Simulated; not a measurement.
# Li on the Cd site in Li₂CdCl₄: how the atoms around it move

Li on the Cd site in Li₂CdCl₄, a crystal with space group Imma: charge state −1, in a supercell of 56 atoms. The atoms were relaxed with PBEsol.

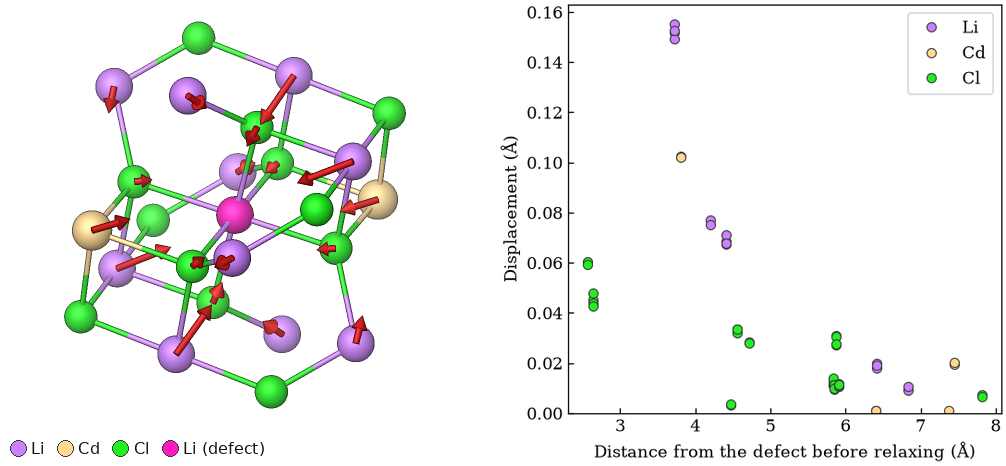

Left: the surroundings of the defect before relaxing, with arrows 10 times as long as the displacements. Right: how far each other atom moves.

The nearest neighbours of the Li atom are six Cl. Their distance from it shrinks from 2.61 to 2.57 Å on average. The largest displacement of another atom is 0.16 Å; beyond 5.3 Å, half the shortest distance between a defect and its periodic image, no atom moves by more than 0.04 Å.

Cost of the run (relaxation of atoms, PBEsol, Li17Cd7Cl32, 56 atoms, charge -1, k-mesh 1×1×1, cutoff 420 eV): 54 s of wall time on 4 threads of Arm Neoverse V1, shared host.
